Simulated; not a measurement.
GeH$_{4}$BrCl: geometry relaxation

GeH$_{4}$BrCl, computed with RKS PBE0-D4/def2-SVP.

The input holds or restrains some coordinates. Forces given for the steps count only the free coordinates. Figures and captions count atoms from 1; the log counts them from 0 in places.

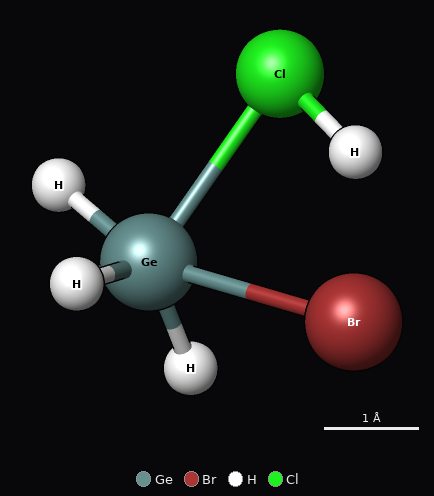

Fig. 1: The structure as given in the input (ball-and-stick view, seen at a tilt). Sticks mark near contacts.

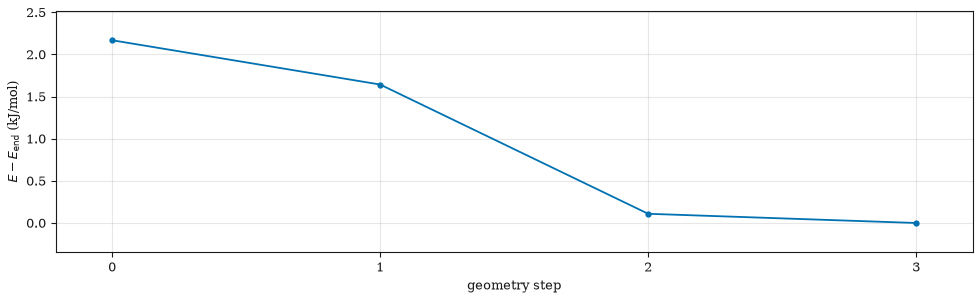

Fig. 2: Progress of the restrained relaxation, step by step (the first geometry is step 0 here and step 1 in the log).

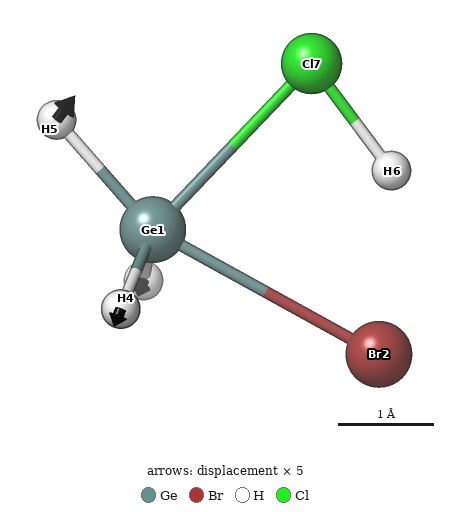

Fig. 3: The starting structure with the displacements as black arrows, magnified 5 times (ball-and-stick view, seen on its broad side). The two geometries are laid on each other by the best rigid fit. After 3 geometry steps the energy has fallen by 2.17 kJ/mol. The largest force component goes from 0.41 to 0.037 eV/Å. The largest move after the best rigid fit is that of H5, 0.066 Å. By element the largest moves are H 0.066 Å, Cl 0.015 Å, Br 0.013 Å, Ge 0.008 Å. Distances before and after: Ge1–H3 1.507 → 1.532 Å, Ge1–H5 1.537 → 1.556 Å. Among the angles that change: Br2–Ge1–H5 159.9° → 156.9°, H5–Ge1–Cl7 84.8° → 81.8°. (Atoms are counted from 1 in the order of the input.)

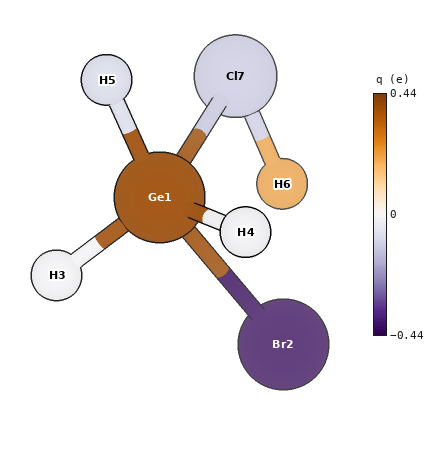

Fig. 4: Mulliken charges, as the colour of each atom (ball-and-stick view, seen at a tilt; atoms are numbered from 1 in the order of the input). By element: Ge +0.39, Br −0.42, H −0.07 to +0.23 and Cl −0.12 e.

The input that produced these results follows, with the program's output.

**Input file**
```yaml
crystal:
  periodic: [false, false, false]
  atoms:
    - {symbol: Ge, position_ang: [-0.669500, -0.317800, 0.075800]}
    - {symbol: Br, position_ang: [1.985500, -0.901900, 0.136200]}
    - {symbol: H, position_ang: [-0.714500, -1.285800, -1.077800]}
    - {symbol: H, position_ang: [-0.661200, -0.774400, 1.511500]}
    - {symbol: H, position_ang: [-1.965800, 0.497200, -0.058800]}
    - {symbol: H, position_ang: [1.573700, 0.973200, -0.222600]}
    - {symbol: Cl, position_ang: [0.451700, 1.809600, -0.364200]}
basis:
  gaussian: {orbitals: def2-SVP}
hamiltonian: {xc: pbe0, dispersion: d4}
relax: {f_tol: 0.04, max_steps: 150, escape_saddle: false, constraints: [{distance: [0, 6]}, {distance: [1, 5]}, {distance: [0, 1]}, {distance: [5, 6]}]}
```

Launch command:
```bash
dft run in.yaml --threads 4 --pin off --events-out ev --progress --plain --max-ram 9574MiB
```

**Log**
```
Functional definition: PBE0
  name "PBE0"
  cite "Adamo & Barone, J. Chem. Phys. 110, 6158 (1999) doi:10.1063/1.478522"
  cite "Perdew, Burke & Ernzerhof, Phys. Rev. Lett. 77, 3865 (1996) doi:10.1103/PhysRevLett.77.3865"
  parent pbe
  parameter a = 0.25
  parameter kappa = 0.804
  parameter beta = 0.06672455060314922
  exchange = (1 - a)*pbe_x(kappa = kappa, mu = beta*pi^2/3) + a*exact_x
  correlation = pbe_c(beta = beta)
1063 factors; integrals over basis functions are off by at most 3.1e-4 eV
mean field evaluation 1: about -139112.2961 eV, gradient 1.8e1 eV
mean field evaluation 2: about -139112.0738 eV, gradient 2.1e1 eV
mean field evaluation 4: about -139112.9913 eV, gradient 7.8e-1 eV
mean field evaluation 8: about -139112.9991 eV, gradient 1.6e-2 eV
mean field -139112.99907259 eV, -5112.3084217403 hartree, gradient 1.8e-5 eV, S^2 0.000000; 0 other end points of the search recorded, 0 dependent functions left out
the calculation of the forces begins
reference -139112.99909654 eV, -5112.3084226203 hartree; 44, 44 occupied and 58, 58 virtual orbitals, 1063 factors
relax step   1: F+E_penalty+E_count = -139113.14403220 eV  Δ(F+E_penalty+E_count) = +0.000e0 eV  max|allowed force component| = 4.144e-1 eV/Å  Δτ_max = 0.0000 Å  (25 SCF iters, accepted)
  distance Ge 0 - Cl 6 held at 2.444692 Å   reaction = -3.0597e-1 eV/Å
  distance Br 1 - H 5 held at 1.953028 Å   reaction = +5.3625e-1 eV/Å
  distance Ge 0 - Br 1 held at 2.719163 Å   reaction = -2.9306e-1 eV/Å
  distance H 5 - Cl 6 held at 1.406591 Å   reaction = -1.6802e-1 eV/Å
these checks for a lower state are left out or cut short: starts, cluster_reference, orbital_swaps, neighbouring_geometries, increment
1063 factors; integrals over basis functions are off by at most 3.3e-4 eV
mean field evaluation 16: about -139112.9962 eV, gradient 2.6e-2 eV
mean field -139113.00441740 eV, -5112.3086181582 hartree, gradient 8.4e-5 eV, S^2 0.000000; 0 other end points of the search recorded, 0 dependent functions left out
the calculation of the forces begins
reference -139113.00444133 eV, -5112.3086190378 hartree; 44, 44 occupied and 58, 58 virtual orbitals, 1063 factors
relax step   2: F+E_penalty+E_count = -139113.14948020 eV  Δ(F+E_penalty+E_count) = -5.448e-3 eV  max|allowed force component| = 3.220e-1 eV/Å  Δτ_max = 0.1287 Å  (25 SCF iters, accepted)
  distance Ge 0 - Cl 6 held at 2.444692 Å   reaction = -4.4920e-1 eV/Å
  distance Br 1 - H 5 held at 1.953028 Å   reaction = +5.5091e-1 eV/Å
  distance Ge 0 - Br 1 held at 2.719163 Å   reaction = -3.3417e-1 eV/Å
  distance H 5 - Cl 6 held at 1.406591 Å   reaction = +2.5452e-2 eV/Å
these checks for a lower state are left out or cut short: starts, cluster_reference, orbital_swaps, neighbouring_geometries, increment
1063 factors; integrals over basis functions are off by at most 3.3e-4 eV
mean field -139113.02034856 eV, -5112.3092036176 hartree, gradient 8.9e-5 eV, S^2 0.000000; 0 other end points of the search recorded, 0 dependent functions left out
the calculation of the forces begins
reference -139113.02037251 eV, -5112.3092044978 hartree; 44, 44 occupied and 58, 58 virtual orbitals, 1063 factors
relax step   3: F+E_penalty+E_count = -139113.16537723 eV  Δ(F+E_penalty+E_count) = -1.590e-2 eV  max|allowed force component| = 7.650e-2 eV/Å  Δτ_max = 0.0706 Å  (25 SCF iters, accepted)
  distance Ge 0 - Cl 6 held at 2.444692 Å   reaction = -4.6016e-1 eV/Å
  distance Br 1 - H 5 held at 1.953028 Å   reaction = +4.9499e-1 eV/Å
  distance Ge 0 - Br 1 held at 2.719163 Å   reaction = -2.9820e-1 eV/Å
  distance H 5 - Cl 6 held at 1.406591 Å   reaction = -1.0655e-1 eV/Å
these checks for a lower state are left out or cut short: starts, cluster_reference, orbital_swaps, neighbouring_geometries, increment
1063 factors; integrals over basis functions are off by at most 3.3e-4 eV
mean field -139113.02169994 eV, -5112.3092532800 hartree, gradient 8.5e-5 eV, S^2 0.000000; 0 other end points of the search recorded, 0 dependent functions left out
the calculation of the forces begins
reference -139113.02172391 eV, -5112.3092541607 hartree; 44, 44 occupied and 58, 58 virtual orbitals, 1063 factors
relax step   4: F+E_penalty+E_count = -139113.16650801 eV  Δ(F+E_penalty+E_count) = -1.131e-3 eV  max|allowed force component| = 3.684e-2 eV/Å  Δτ_max = 0.0142 Å  (25 SCF iters, accepted)
  distance Ge 0 - Cl 6 held at 2.444692 Å   reaction = -5.3236e-1 eV/Å
  distance Br 1 - H 5 held at 1.953028 Å   reaction = +5.3357e-1 eV/Å
  distance Ge 0 - Br 1 held at 2.719163 Å   reaction = -2.8612e-1 eV/Å
  distance H 5 - Cl 6 held at 1.406591 Å   reaction = -6.2197e-2 eV/Å
1063 factors; integrals over basis functions are off by at most 3.3e-4 eV
mean field evaluation 32: about -139112.3358 eV, gradient 1.8e1 eV
mean field -139113.02169994 eV, -5112.3092532800 hartree, gradient 8.5e-5 eV, S^2 0.000000; 1 other end points of the search recorded, 0 dependent functions left out
the calculation of the forces begins
reference -139113.02172391 eV, -5112.3092541607 hartree; 44, 44 occupied and 58, 58 virtual orbitals, 1063 factors
Total energy: -139113.16653197 eV, -5112.3145757591 hartree
Atom 0 at    -0.669850    -0.325380     0.077478 Å, force    -0.556528    -0.416679     0.093167 eV/Å
Atom 1 at     1.989619    -0.889201     0.133862 Å, force     0.131457     0.454977    -0.091866 eV/Å
Atom 2 at    -0.717001    -1.325426    -1.081990 Å, force     0.014390     0.019088     0.015602 eV/Å
Atom 3 at    -0.663698    -0.810114     1.530612 Å, force     0.013517     0.011515    -0.022247 eV/Å
Atom 4 at    -1.942126     0.557392    -0.070925 Å, force     0.036840    -0.012057     0.001724 eV/Å
Atom 5 at     1.566440     0.983389    -0.224808 Å, force     0.181181    -0.535074     0.101243 eV/Å
Atom 6 at     0.436516     1.809440    -0.364130 Å, force     0.179144     0.478230    -0.097622 eV/Å
Dipole moment:    -0.457175     0.237156    -0.037135 e Å
```

**Trajectory as extended XYZ (Å, eV, eV/Å), 4 frames, from step=1 to step=4**
```
7
Properties=species:S:1:pos:R:3:forces:R:3 step=1 energy=-139113.14403
Ge   -0.6695   -0.3178    0.0758   -0.3910  -0.1659   0.0414
Br    1.9855   -0.9019    0.1362    0.2059   0.4774  -0.0979
H    -0.7145   -1.2858   -1.0778    0.0571  -0.3132  -0.3224
H    -0.6612   -0.7744    1.5115    0.0714  -0.1680   0.4144
H    -1.9658    0.4972   -0.0588   -0.1587   0.3511  -0.0660
H     1.5737    0.9732   -0.2226    0.2107  -0.6036   0.1138
Cl    0.4517    1.8096   -0.3642    0.0046   0.4223  -0.0833
7
Properties=species:S:1:pos:R:3:forces:R:3 step=2 energy=-139113.14948
Ge   -0.6778   -0.3451    0.0816   -0.5479  -0.1053   0.0304
Br    1.9849   -0.8938    0.1344    0.1310   0.4599  -0.0921
H    -0.6957   -1.3300   -1.0848   -0.0773  -0.0389  -0.0139
H    -0.6425   -0.8131    1.5343   -0.0756  -0.0303   0.0311
H    -1.9043    0.6079   -0.0818   -0.0371  -0.3220   0.0643
H     1.5312    0.9721   -0.2217    0.2150  -0.4700   0.0874
Cl    0.4041    1.8019   -0.3619    0.3919   0.5066  -0.1071
7
Properties=species:S:1:pos:R:3:forces:R:3 step=3 energy=-139113.16538
Ge   -0.6795   -0.3314    0.0788   -0.4667  -0.2729   0.0630
Br    1.9815   -0.8879    0.1336    0.2074   0.3988  -0.0823
H    -0.7113   -1.3196   -1.0851   -0.0178  -0.0454  -0.0249
H    -0.6578   -0.8032    1.5310   -0.0165  -0.0327   0.0410
H    -1.9491    0.5546   -0.0704    0.0285  -0.0170   0.0028
H     1.5794    0.9891   -0.2261    0.1251  -0.5694   0.1090
Cl    0.4369    1.7984   -0.3618    0.1400   0.5387  -0.1087
7
Properties=species:S:1:pos:R:3:forces:R:3 step=4 energy=-139113.16651
Ge   -0.6698   -0.3254    0.0775   -0.5565  -0.4167   0.0932
Br    1.9896   -0.8892    0.1339    0.1315   0.4550  -0.0919
H    -0.7170   -1.3254   -1.0820    0.0144   0.0191   0.0156
H    -0.6637   -0.8101    1.5306    0.0135   0.0115  -0.0222
H    -1.9421    0.5574   -0.0709    0.0368  -0.0121   0.0017
H     1.5664    0.9834   -0.2248    0.1812  -0.5351   0.1012
Cl    0.4365    1.8094   -0.3641    0.1791   0.4782  -0.0976
```

**Key numbers**

```json
{"quantity": "outcome", "value": "converged under the restraints of the input"}
{"quantity": "total energy", "value": "−139113.1665 eV"}
{"quantity": "mean-field energy", "value": "−139113.0217 eV"}
{"quantity": "dispersion energy", "value": "−0.1448 eV"}
{"quantity": "SCF solution under orbital rotations", "value": "stable"}
{"quantity": "largest force (length of the vector) at the end, held atoms and coordinates included", "value": "0.701 eV/Å"}
{"quantity": "dipole moment", "value": "2.48 D"}
{"quantity": "hardware", "value": "4 threads of Intel Xeon @ 2.50GHz, 180 GiB of memory available, shared host"}
{"quantity": "wall time", "value": "19 s (CPU time 54 s)"}
{"quantity": "peak memory", "value": "0.27 GiB"}
```
